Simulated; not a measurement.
# Ba₂CaOsO₆: crystal structure

Ba₂CaOsO₆ (space group Fm3̄m, No. 225); a = 8.297 Å. Cell and atoms were relaxed with PBEsol.

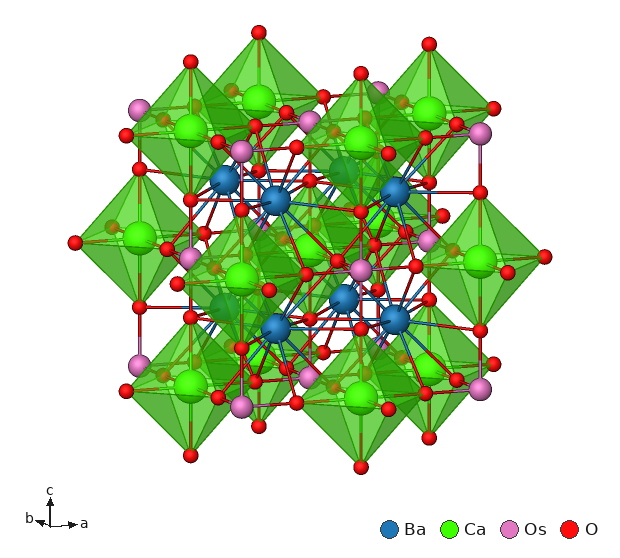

The Ca atoms sit inside the shaded polyhedra. Thin lines mark the conventional cell. Atoms beyond the cell are drawn where they complete the neighbours of those inside.

Each Ba has twelve O neighbours, 2.94 Å away, at the corners of a cuboctahedron. Around each Ca lie six O, at the corners of a regular octahedron, 2.24 Å away. Each Os has six O neighbours, 1.91 Å away, at the corners of a regular octahedron. The BaO₁₂ cuboctahedra share faces and corners with one another. No two CaO₆ octahedra have an atom in common. Each O is bound to four Ba, one Ca and one Os. The bonds link all atoms into one three-dimensional net.

The conventional cell holds 4 formula units in 571.3 Å³, which makes a density of 6.99 g/cm³.

Run time: 54 s on 8 threads of Arm Neoverse V2, shared host (cell relaxation, PBEsol, spin-polarised, Ba2CaOsO6, 10 atoms, k-mesh 6×6×6, cutoff 1142.9 eV).
